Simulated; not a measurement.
# Zr_Ta in TaAlO4 (C2/m), charge 0

Wanted: the geometry of Zr_Ta at charge 0 in TaAlO4 (C2/m), and the states that it brings. We take a cell of 24 host atoms with 1 Ta taken out and 1 Zr put in.

Program: an electronic-structure code. Level of theory: plane-wave PAW DFT, PBEsol; relaxation and single points of a defect supercell. Results are calculated unless marked as measured.

### Step 1. The structure

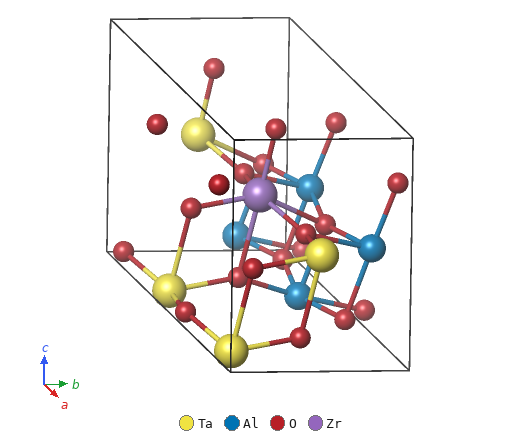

The starting structure, seen slightly off an axis (tantalum yellow, aluminium blue, oxygen red, zirconium purple). Bonds to atoms that aren't drawn are left out. Some periodic images of atoms are drawn too.

The cell holds 24 atoms: 3 Ta, 4 Al, 16 O and 1 Zr. Cell: a = 7.564 Å, b = 6.363 Å, c = 6.452 Å, α = 106.9°, β = 90.0°, γ = 107.3°. It derives from TaAlO4 (space group C2/m). Nearest the centre at fractional (0.553, 0.212, 0.232): Zr14 at 0.00 Å, O21 at 1.81 Å, O7 at 1.89 Å, O18 at 1.96 Å, O6 at 1.96 Å, O23 at 2.15 Å, O20 at 2.26 Å, Al15 at 3.11 Å.

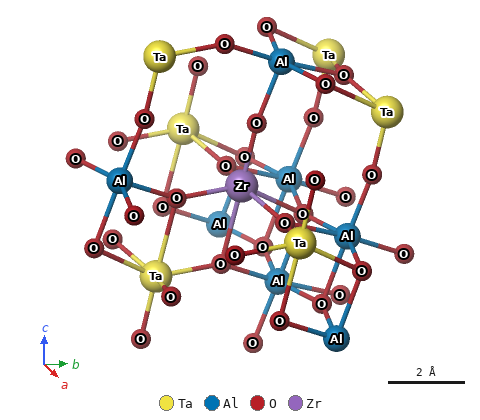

The atoms within 5 Å of the centre.

Coordinates:

```xyz
24
Lattice="0.0000 -7.5642 0.0000 -6.0759 1.8910 -0.0020 1.9666 0.0000 -6.1454" Properties=species:S:1:pos:R:3 pbc="T T T"
Ta   -3.2788   -1.8910   -4.7230
Ta   -0.8305    0.0000   -1.4245
Al   -3.2815   -1.8910   -1.1048
Al   -0.8278    0.0000   -5.0427
O    -2.7873    0.0000   -4.9041
O    -1.3220   -1.8910   -1.2433
O    -5.1128   -1.8910   -0.8311
O     1.0035    0.0000   -5.3164
O    -0.6832    0.0000   -3.2272
O    -3.4262   -1.8910   -2.9203
O    -2.9077    0.0000   -0.8752
O    -1.2016   -1.8910   -5.2722
Ta   -3.2788   -5.6731   -4.7230
Zr   -0.8305   -3.7821   -1.4245
Al   -3.2815   -5.6731   -1.1048
Al   -0.8278   -3.7821   -5.0427
O    -2.7873   -3.7821   -4.9041
O    -1.3220   -5.6731   -1.2433
O    -5.1128   -5.6731   -0.8311
O     1.0035   -3.7821   -5.3164
O    -0.6832   -3.7821   -3.2272
O    -3.4262   -5.6731   -2.9203
O    -2.9077   -3.7821   -0.8752
O    -1.2016   -5.6731   -5.2722
```

Known beforehand: the electronic dielectric constant, principal values (3.66, 3.99, 4.07), and the static one, principal values (9.28, 11.28, 13.87), computed on the host (DFPT, PBEsol).

The cell's shortest repeat is 6.4 Å.

The run is spin-polarised, with the moment locked to 1 μB.

### Step 2. Geometry, PBEsol

Each atom starts 0.05 Å or so off its site in a random direction. Forces are taken at one point at (¼, ¼, ¼). The electron count is odd, so at least one spin is unpaired; this run locks the moment at 1 μB.

File q0_M1.relax/input.yaml:

```yaml
crystal:
  lattice:
    - [0.0, -3.78208836, 0.0]
    - [-6.07592423, 1.89104418, -0.00203233]
    - [1.96657111, 0.0, -6.14543872]
  atoms:
    - { symbol: Ta, position: [0.8941555, 0.78831099, 0.76828019] }
    - { symbol: Ta, position: [0.1058445, 0.21168901, 0.23171981] }
    - { symbol: Al, position: [0.79910639, 0.59821278, 0.17957943] }
    - { symbol: Al, position: [0.20089361, 0.40178722, 0.82042057] }
    - { symbol: O, position: [0.3584822, 0.7169644, 0.79777671] }
    - { symbol: O, position: [0.6415178, 0.2830356, 0.20222329] }
    - { symbol: O, position: [0.94258383, 0.88516767, 0.13494489] }
    - { symbol: O, position: [0.05741617, 0.11483233, 0.86505511] }
    - { symbol: O, position: [0.14118854, 0.28237708, 0.52503682] }
    - { symbol: O, position: [0.85881146, 0.71762292, 0.47496318] }
    - { symbol: O, position: [0.2623031, 0.5246062, 0.14224571] }
    - { symbol: O, position: [0.7376969, 0.4753938, 0.85775429] }
  supercell: [2, 1, 1]
  defects: [{ substitution: { at: 13, symbol: Zr } }]
basis:
  ecutwfc: 420
  xc_grid: 2
hamiltonian:
  xc: pbesol
  pseudopotentials: { kind: paw, paw: { folder: soft_1 }, xc_functional: pbe }
kpoints:
  mp_grid: { grid: [1, 1, 1], shift: [0.25, 0.25, 0.25] }
magnetization:
  spin_polarized: true
  initial_magnetization: 1
  spin_locking: { lock_magnetization: hard }
scf:
  occupations: { method: fixed }
  max_iter: 60
output:
  forces: true
  charged_corrections:
    epsilon: [[3.73, 0.0, 0.13], [0.0, 4.07, 0.0], [0.13, 0.0, 3.92]]
    static_epsilon: [[10.35, 0.0, 1.0], [0.0, 13.87, 0.0], [1.0, 0.0, 10.21]]
relax:
  f_tol: 0.02
  max_steps: 80
  random_displacement: { amplitude: 0.05, seed: 9949 }
checkpoint:
  write: "../q0_M1.relax.run"
  compress: false
  write_wavefunctions: true
  write_every: 100000
```

Command:

```sh
$ dft run input.yaml --threads 4 --pin off --max-ram 15073MiB --backend cpu --events-out ev --progress --plain --runs-dir out
```

Numbers of over 12 decimals in the logs are rounded to 6 here.

Output:

```text
[... repeated set-up lines and file paths are left out, and long positions are rounded to six places ...]
Engine: dft, aarch64-unknown-linux-gnu
Pseudopotentials: kind: paw
Pseudopotential: Ta, paw, valence charge 13, recommended cutoff 420 eV (normal), soft_1/Ta.paw
Pseudopotential: Al, paw, valence charge 3, recommended cutoff 420 eV (normal), soft_1/Al.paw
Pseudopotential: O, paw, valence charge 6, recommended cutoff 420 eV (normal), soft_1/O.paw
Pseudopotential: Zr, paw, valence charge 12, recommended cutoff 420 eV (normal), soft_1/Zr.paw
Functional definition: PBEsol
  exchange = pbesol_x
  correlation = pbesol_c
Crystal: 24 atoms, lattice volume = 282.471 Å³
Basis set: ecut = 420 eV, 5547 PW (Γ), exchange–correlation on 108×90×90 points (8 copies of the dense FFT grid, shifted against one another)
Bands: 104, of which v1, the nominal top of the filled ones, is band 80 counted from 1 (79 counted from 0)
Symmetry: 1 space group operations
k-points: 1
Non-local potential: Ta, projectors of the file, l = 0: 3, l = 1: 2, l = 2: 2, l = 3: 1
Non-local potential: Al, projectors of the file, l = 0: 2, l = 1: 2, l = 2: 1
Non-local potential: O, projectors of the file, l = 0: 2, l = 1: 2, l = 2: 1
Non-local potential: Zr, projectors of the file, l = 0: 3, l = 1: 2, l = 2: 2, l = 3: 1
PAW form: soft (Blöchl's): semilocal exchange-correlation on the pseudo side does not see the compensation charge
PAW frozen core: Ta, regenerated for the run's functional, and the local potential with it (the file was generated under x = pbe(κ = 0.804, μ = 0.219515), c = pbe(β = 0.066725))
PAW frozen core: Al, regenerated for the run's functional, and the local potential with it (the file was generated under x = pbe(κ = 0.804, μ = 0.219515), c = pbe(β = 0.066725))
PAW frozen core: O, regenerated for the run's functional, and the local potential with it (the file was generated under x = pbe(κ = 0.804, μ = 0.219515), c = pbe(β = 0.066725))
PAW frozen core: Zr, regenerated for the run's functional, and the local potential with it (the file was generated under x = pbe(κ = 0.804, μ = 0.219515), c = pbe(β = 0.066725))
PAW one-centre angular grid: Ta, 590 points (default); XC on 64 Gauss nodes
PAW one-centre angular grid: Al, 110 points (default); XC on 64 Gauss nodes
PAW one-centre angular grid: O, 110 points (default); XC on 64 Gauss nodes
PAW one-centre angular grid: Zr, 590 points (default); XC on 64 Gauss nodes
Initial density: superposition of atomic densities (chi_scale 0.1, normalization cell, long waves kept (reshape's long-wave potential 0.09 eV rms))
Starting moments: Σ|m| = 1 μB on 24 of 24 sites
Initial wavefunctions: pseudopotential atomic-orbital guess
Functional: x = pbesol(κ = 0.804, μ = 0.123457), c = pbesol(β = 0.046)
SCF iter   1: F=—  HF=-44657.508529 eV  |F-HF|=—  |Δ(HF+E_count)|=         —  Δρ=4.17e-2 (↑3.85e-2 ↓4.17e-2)  dr2=2.37e1  dr2_m=2.03e-1  M=1.000 μB ∫|m|=1.038 μB  β_m=0.30  ethr=3.10e-3  ⟨swp⟩=5.0  Hψ=618  notcnv=0  defer=42
preconditioner: auto → Resta (q_TF=auto, 2.479 Å⁻¹)  ε∞=4.7  [insulator: Δε(μ)=0.280 eV  Ē_g=13.031 eV  n_scr=68 (ndim 8)  ℏωp=24.9 eV  f_vac=0.037  ε∞_Penn≈4.7]
spin=Collinear: Resta preconditioning applied to the charge; magnetization (m = ρ↑ − ρ↓) channel mixes plain (no charge-response kernel on spin).
SCF iter   2: F=—  HF=-44653.691854 eV  |F-HF|=—  |Δ(HF+E_count)|=    3.82e0  Δρ=2.70e-2 (↑2.48e-2 ↓2.70e-2)  dr2=9.51e0  dr2_m=9.48e-2  M=1.000 μB ∫|m|=1.061 μB  β_m=0.48  ethr=3.10e-3  ⟨swp⟩=2.0  Hψ=326  notcnv=0  defer=42
SCF iter   3: F=—  HF=-44651.749558 eV  |F-HF|=—  |Δ(HF+E_count)|=    1.94e0  Δρ=2.91e-2 (↑1.43e-2 ↓2.91e-2)  dr2=5.64e0  dr2_m=2.32e-1  M=1.000 μB ∫|m|=1.135 μB  β_m=0.42  ethr=3.10e-3  ⟨swp⟩=2.0  Hψ=542  notcnv=0  defer=44
SCF iter   4: F=—  HF=-44651.062781 eV  |F-HF|=—  |Δ(HF+E_count)|=   6.87e-1  Δρ=1.32e-2 (↑5.64e-3 ↓1.32e-2)  dr2=7.54e-1  dr2_m=9.42e-2  M=1.000 μB ∫|m|=1.138 μB  β_m=0.47  ethr=3.10e-3  ⟨swp⟩=2.5  Hψ=254  notcnv=0  defer=42
SCF iter   5: F=—  HF=-44651.044243 eV  |F-HF|=—  |Δ(HF+E_count)|=   1.85e-2  Δρ=7.25e-3 (↑4.25e-3 ↓7.25e-3)  dr2=3.30e-1  dr2_m=1.64e-2  M=1.000 μB ∫|m|=1.142 μB  β_m=0.44  ethr=4.74e-4  ⟨swp⟩=2.0  Hψ=280  notcnv=0  defer=44
SCF iter   6: F=—  HF=-44651.028957 eV  |F-HF|=—  |Δ(HF+E_count)|=   1.53e-2  Δρ=3.53e-3 (↑2.05e-3 ↓3.53e-3)  dr2=7.94e-2  dr2_m=7.03e-3  M=1.000 μB ∫|m|=1.151 μB  β_m=0.48  ethr=2.08e-4  ⟨swp⟩=2.0  Hψ=275  notcnv=0  defer=44
SCF iter   7: F=—  HF=-44651.037171 eV  |F-HF|=—  |Δ(HF+E_count)|=   8.21e-3  Δρ=1.35e-3 (↑7.95e-4 ↓1.35e-3)  dr2=1.65e-2  dr2_m=7.16e-4  M=1.000 μB ∫|m|=1.155 μB  β_m=0.51  ethr=4.99e-5  ⟨swp⟩=2.5  Hψ=248  notcnv=0  defer=45
SCF iter   8: F=—  HF=-44651.044666 eV  |F-HF|=—  |Δ(HF+E_count)|=   7.49e-3  Δρ=7.01e-4 (↑5.03e-4 ↓7.01e-4)  dr2=4.97e-3  dr2_m=1.25e-4  M=1.000 μB ∫|m|=1.158 μB  β_m=0.63  ethr=1.04e-5  ⟨swp⟩=2.0  Hψ=255  notcnv=0  defer=45
SCF iter   9: F=—  HF=-44651.048236 eV  |F-HF|=—  |Δ(HF+E_count)|=   3.57e-3  Δρ=1.07e-3 (↑3.44e-4 ↓1.07e-3)  dr2=5.76e-3  dr2_m=5.29e-4  M=1.000 μB ∫|m|=1.158 μB  β_m=0.56  ethr=3.12e-6  ⟨swp⟩=2.0  Hψ=311  notcnv=0  defer=45
SCF iter  10: F=—  HF=-44651.049769 eV  |F-HF|=—  |Δ(HF+E_count)|=   1.53e-3  Δρ=2.49e-4 (↑1.61e-4 ↓2.49e-4)  dr2=4.67e-4  dr2_m=2.13e-5  M=1.000 μB ∫|m|=1.159 μB  β_m=0.53  ethr=3.12e-6  ⟨swp⟩=2.0  Hψ=263  notcnv=0  defer=45
SCF iter  11: F=—  HF=-44651.050105 eV  |F-HF|=—  |Δ(HF+E_count)|=   3.37e-4  Δρ=1.24e-4 (↑8.11e-5 ↓1.24e-4)  dr2=1.05e-4  dr2_m=8.71e-6  M=1.000 μB ∫|m|=1.159 μB  β_m=0.57  ethr=2.94e-7  ⟨swp⟩=2.0  Hψ=268  notcnv=0  defer=45
SCF iter  12: F=—  HF=-44651.050260 eV  |F-HF|=—  |Δ(HF+E_count)|=   1.55e-4  Δρ=4.97e-5 (↑3.97e-5 ↓4.97e-5)  dr2=1.98e-5  dr2_m=1.26e-6  M=1.000 μB ∫|m|=1.158 μB  β_m=0.70  ethr=6.58e-8  ⟨swp⟩=2.0  Hψ=271  notcnv=0  defer=45
SCF iter  13: F=—  HF=-44651.050315 eV  |F-HF|=—  |Δ(HF+E_count)|=   5.52e-5  Δρ=2.75e-5 (↑2.32e-5 ↓2.75e-5)  dr2=6.43e-6  dr2_m=1.49e-7  M=1.000 μB ∫|m|=1.158 μB  β_m=0.63  ethr=6.29e-9  ⟨swp⟩=4.0  Hψ=629  notcnv=0
SCF iter  14: F=-44651.050321 eV  HF=-44651.050320 eV  |F-HF|=1.33e-6  |Δ(HF+E_count)|=   4.74e-6  Δρ=8.84e-6 (↑7.97e-6 ↓8.84e-6)  dr2=9.42e-7  dr2_m=1.30e-8  M=1.000 μB ∫|m|=1.158 μB  ethr=4.05e-9  ⟨swp⟩=3.0  Hψ=498  notcnv=0
SCF 1 converged in 14 iterations: F = -44651.050321 eV  dr2 = 9.42e-7
  greatest PAW one-centre occupation: 0.999 electrons in one spin orbital (limit 2), on the Ta atom at site 12 (counted from 0), in its partial waves of l = 0
[...]
relax step   8: F+E_penalty+E_count = -44652.15653386 eV  Δ(F+E_penalty+E_count) = -1.415e-3 eV  max|allowed force component| = 3.685e-2 eV/Å  Δτ_max = 0.0106 Å  (10 SCF iters, accepted)
relax step   9: F+E_penalty+E_count = -44652.15668680 eV  Δ(F+E_penalty+E_count) = -1.529e-4 eV  max|allowed force component| = 2.236e-2 eV/Å  Δτ_max = 0.0064 Å  (9 SCF iters, accepted)
SCF iter   1: F=—  HF=-44652.157248 eV  |F-HF|=—  |Δ(HF+E_count)|=         —  Δρ=2.35e-4 (↑1.10e-4 ↓2.35e-4)  dr2=1.54e-4  dr2_m=3.22e-5  M=1.000 μB ∫|m|=1.155 μB  β_m=0.30  ethr=2.00e-6  ⟨swp⟩=4.0  Hψ=378  notcnv=0  defer=45
SCF iter   2: F=—  HF=-44652.157232 eV  |F-HF|=—  |Δ(HF+E_count)|=   1.61e-5  Δρ=1.46e-4 (↑8.11e-5 ↓1.46e-4)  dr2=5.25e-5  dr2_m=1.19e-5  M=1.000 μB ∫|m|=1.155 μB  β_m=0.40  ethr=9.67e-8  ⟨swp⟩=1.0  Hψ=224  notcnv=0  defer=32
SCF iter   3: F=—  HF=-44652.156805 eV  |F-HF|=—  |Δ(HF+E_count)|=   4.27e-4  Δρ=1.02e-4 (↑4.74e-5 ↓1.02e-4)  dr2=3.15e-5  dr2_m=6.41e-6  M=1.000 μB ∫|m|=1.155 μB  β_m=0.54  ethr=3.30e-8  ⟨swp⟩=2.0  Hψ=273  notcnv=0  defer=32
SCF iter   4: F=—  HF=-44652.156805 eV  |F-HF|=—  |Δ(HF+E_count)|=   3.25e-8  Δρ=3.10e-5 (↑1.45e-5 ↓3.10e-5)  dr2=4.82e-6  dr2_m=3.52e-7  M=1.000 μB ∫|m|=1.155 μB  β_m=0.48  ethr=1.98e-8  ⟨swp⟩=2.0  Hψ=274  notcnv=0  defer=32
SCF iter   5: F=—  HF=-44652.156804 eV  |F-HF|=—  |Δ(HF+E_count)|=   4.38e-7  Δρ=1.01e-5 (↑6.63e-6 ↓1.01e-5)  dr2=4.78e-7  dr2_m=3.13e-8  M=1.000 μB ∫|m|=1.155 μB  β_m=0.63  ethr=3.03e-9  ⟨swp⟩=2.0  Hψ=225  notcnv=0  defer=32
SCF iter   6: F=—  HF=-44652.156804 eV  |F-HF|=—  |Δ(HF+E_count)|=   5.47e-8  Δρ=4.86e-6 (↑3.56e-6 ↓4.86e-6)  dr2=1.81e-7  dr2_m=4.62e-9  M=1.000 μB ∫|m|=1.155 μB  β_m=0.57  ethr=3.01e-10  ⟨swp⟩=2.0  Hψ=274  notcnv=0  defer=32
iter 7 did not close the SCF: its close was put off for a magnetic moment that had not settled (scf_convergence_deferred on its scf_iter line)
SCF iter   7: F=-44652.156804 eV  HF=-44652.156804 eV  |F-HF|=8.08e-9  |Δ(HF+E_count)|=   4.45e-9  Δρ=1.57e-6 (↑9.97e-7 ↓1.57e-6)  dr2=1.65e-8  dr2_m=1.09e-9  M=1.000 μB ∫|m|=1.155 μB  β_m=0.71  ethr=6.29e-11  ⟨swp⟩=4.0  Hψ=556  notcnv=0
SCF iter   8: F=-44652.156804 eV  HF=-44652.156804 eV  |F-HF|=4.66e-9  |Δ(HF+E_count)|=   1.24e-8  Δρ=1.19e-6 (↑7.88e-7 ↓1.19e-6)  dr2=9.73e-9  dr2_m=3.00e-10  M=1.000 μB ∫|m|=1.155 μB  ethr=1.04e-11  ⟨swp⟩=1.0  Hψ=497  notcnv=0
SCF 10 converged in 8 iterations: F = -44652.156804 eV  dr2 = 9.73e-9
relax step  10: F+E_penalty+E_count = -44652.15680439 eV  Δ(F+E_penalty+E_count) = -1.176e-4 eV  max|allowed force component| = 8.267e-3 eV/Å  Δτ_max = 0.0048 Å  (8 SCF iters, accepted)
NSCF: frozen V_eff on 1 k-points
the band table was solved once a step of the walk had ended and its energy, with any forces and stress, was formed, with the checks that follow a solve (1134 applications of the Hamiltonian). They found nothing against the state; [...]
SCF converged after 8 iterations
Stability checked in part: among states of this total moment the steps that led to this state did not find it unstable. No probe was made; neither looks for a lower state of another moment (fixed_total_moment; see scf.lower_state_search)
Magnetization: 1.0000 μB (80.0000 up, 79.0000 down)
Absolute magnetization: 1.1553 μB (∫|ρ↑−ρ↓|, with the PAW one-centre terms)
Spin contamination: 0.0029 ħ² per cell (⟨S²⟩ above its minimum at these occupations)
Per-site moments (μB) at R_I (Å): [(-0.00278487, 0.750925), (-0.00479129, 0.750544), (-0.00012627, 0.740565), [... 21 left out ...]
Free energy (F): -44652.156804 eV
Harris-Foulkes:  -44652.156804 eV  (|F-HF|=4.66e-9)
Internal energy: -44652.156804 eV  (E = F + TS)
E sigma→0 (E₀):  -44652.156804 eV
Fermi energy:    6.319747 (↑ 6.289256, ↓ 6.319747) eV
--- Per-component energies (eV) ---
  E_band       = -990.528044
  E_kinetic    = 4299.661202
  E_local      = -10735.381478  (includes V_loc(G=0)·N_el)
  E_nonlocal   = 936.079754
  E_hartree    = 4044.455819
  E_xc         = -2394.867623
  E_vxc        = -2456.782334  (∫ρ·V_xc dr)
  E_paw        = -31797.605685  (= ΣΔE_a)
  E_vpaw       = -1123.029621  (= ΣTr[D̂ρ^β])
  E_aug_tail   = 0.012650  (compensation charges beyond the density's cutoff)
  E_ewald      = -9005.959465
  E_core_change = 1.448022  (= ΣΔE_core)
  E_smearing   = -0.000000  (= −TS)
  E_closure    = -0.000000  (closes the sum)
  Σ components = -44652.156804   (vs F -44652.156804, Δ=0.00e0)
--- Forces (eV/Å), atoms counted from 1 ---
  atom   1  Ta     0.00233588    -0.00411724     0.00494430
  atom   2  Ta    -0.00054187    -0.00196078    -0.00226027
  atom   3  Al     0.00280783    -0.00086219    -0.00528306
  atom   4  Al    -0.00019847     0.00329971     0.00017612
  atom   5  O     -0.00013652     0.00323564    -0.00210850
  atom   6  O     -0.00316998     0.00105643    -0.00017796
  atom   7  O     -0.00184034     0.00249595     0.00140932
  atom   8  O      0.00065877    -0.00084956     0.00074702
  atom   9  O     -0.00097781     0.00294565    -0.00095470
  atom  10  O      0.00199785     0.00032970     0.00511894
  atom  11  O     -0.00099191     0.00095642    -0.00062984
  atom  12  O     -0.00163677    -0.00278096     0.00241950
  atom  13  Ta    -0.00235345    -0.00127996     0.00273162
  atom  14  Zr    -0.00133349     0.00525159     0.00136154
  atom  15  Al     0.00025239    -0.00116776    -0.00152411
  atom  16  Al    -0.00546358     0.00488003     0.00305323
  atom  17  O      0.00134935     0.00444656    -0.00014644
  atom  18  O     -0.00154227    -0.00730354    -0.00211283
  atom  19  O     -0.00101930     0.00188213    -0.00123969
  atom  20  O      0.00826770    -0.00243245     0.00178257
  atom  21  O      0.00123319    -0.00073611    -0.00671010
  atom  22  O      0.00095370    -0.00107446     0.00133911
  atom  23  O     -0.00074494    -0.00035878    -0.00342229
  atom  24  O      0.00210085    -0.00589295     0.00151421
  max |Σ_I F_I| component: 3.69e-5 eV/Å
--- Band table (eV) ---
  k-point 0 ↑: bands = ["-60.3958", "-60.2903", "-60.2819", "-40.0963", [... 96 left out ...] "15.8290", "16.0243", "16.2870", "16.8398"]
  k-point 0 ↓: bands = ["-60.3988", "-60.2962", "-60.2853", "-40.1055", [... 96 left out ...] "15.8502", "16.0520", "16.3102", "16.8639"]
--- Relaxed structure (10 steps of the walk, 8 accepted, 0 SCFs on fresh bases) ---
  F+E_penalty+E_count = -44652.15680439 eV   max|allowed force component| = 8.267e-3 eV/Å
  atoms:
    - { symbol: Ta, position: [0.444994, 0.789853, 0.771089] }
    - { symbol: Ta, position: [0.052981, 0.211741, 0.231542] }
    - { symbol: Al, position: [0.399840, 0.598630, 0.185955] }
    - { symbol: Al, position: [0.097904, 0.401756, 0.820230] }
    - { symbol: O, position: [0.175890, 0.715476, 0.793364] }
    - { symbol: O, position: [0.317407, 0.291913, 0.208813] }
    - { symbol: O, position: [0.466366, 0.863966, 0.117837] }
    - { symbol: O, position: [0.024224, 0.116807, 0.868118] }
    - { symbol: O, position: [0.068010, 0.279109, 0.526285] }
    - { symbol: O, position: [0.431044, 0.724263, 0.476371] }
    - { symbol: O, position: [0.132550, 0.528068, 0.139680] }
    - { symbol: O, position: [0.363733, 0.463741, 0.843177] }
    - { symbol: Ta, position: [0.944992, 0.789522, 0.769390] }
    - { symbol: Zr, position: [0.551900, 0.205017, 0.228778] }
    - { symbol: Al, position: [0.899719, 0.601245, 0.182068] }
    - { symbol: Al, position: [0.600945, 0.406220, 0.830857] }
    - { symbol: O, position: [0.679164, 0.721820, 0.798855] }
    - { symbol: O, position: [0.829986, 0.295112, 0.211845] }
    - { symbol: O, position: [0.973558, 0.884140, 0.132540] }
    - { symbol: O, position: [0.525063, 0.114420, 0.864264] }
    - { symbol: O, position: [0.566577, 0.290413, 0.543001] }
    - { symbol: O, position: [0.929268, 0.724762, 0.475904] }
    - { symbol: O, position: [0.632325, 0.532395, 0.139244] }
    - { symbol: O, position: [0.867493, 0.474292, 0.855267] }
```

It took 33 s on 4 threads of Arm Neoverse V1, shared host; peak memory 0.68 GiB.

(Continued in part 2 of 2.)

[Logs are printed without paths, hosts, clocks, repeated set-up lines and the standing remarks that a program may print on its own settings, such as how far it seeks lower states.]

[Hosts, paths, dates, database ids (printed as entryN), source tags and the programs' standing remarks are cut or masked in the printed files.]

[A defect's name tells the site on which it was built; relaxed atoms can leave that site.]

[For some hosts the program warned that the k-mesh of the response run may be too coarse for force constants and the static dielectric constant; such warnings are not shown here.]
